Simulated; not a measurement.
# How the lattice of Ta takes up heat

Ta (space group Im3̄m, No. 229), a = 3.316 Å. The phonons behind the curve were computed with PBE from force constants that density-functional perturbation theory gave on 4 × 4 × 4 wavevectors (a plane-wave cutoff of 680 eV and 16 × 16 × 16 k-points).

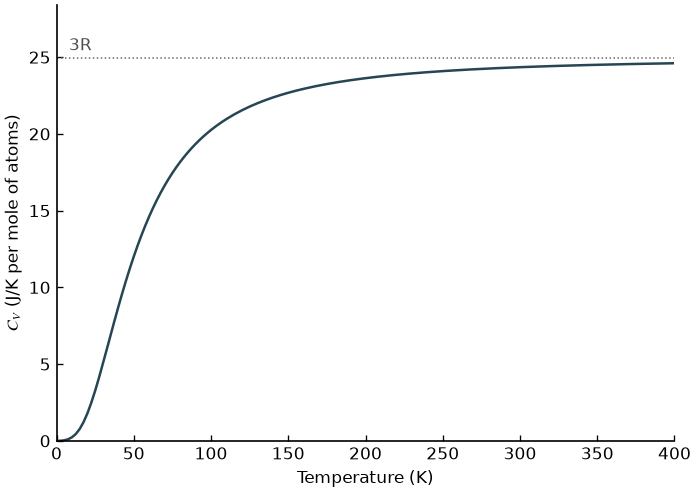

At 300 K the heat capacity is 24.3 J/K per mole of atoms, 98 % of the classical 3R = 24.9. Half of 3R is reached at 52 K and 90 % at 142 K. The highest phonon frequency is 160 cm⁻¹, which corresponds to 229 K: far below that temperature the stiffest modes are hardly excited. The calculation is harmonic and at constant volume, so a measured heat capacity at constant pressure lies somewhat higher at high temperature.

Cost of the run (DFPT phonons and electron-phonon coupling, PBE, Ta, 1 atom, k-mesh 16×16×16, cutoff 680.3 eV, q-mesh 4×4×4): 3.6 min of wall time on 8 threads of Intel Xeon at 2.70GHz, shared host.
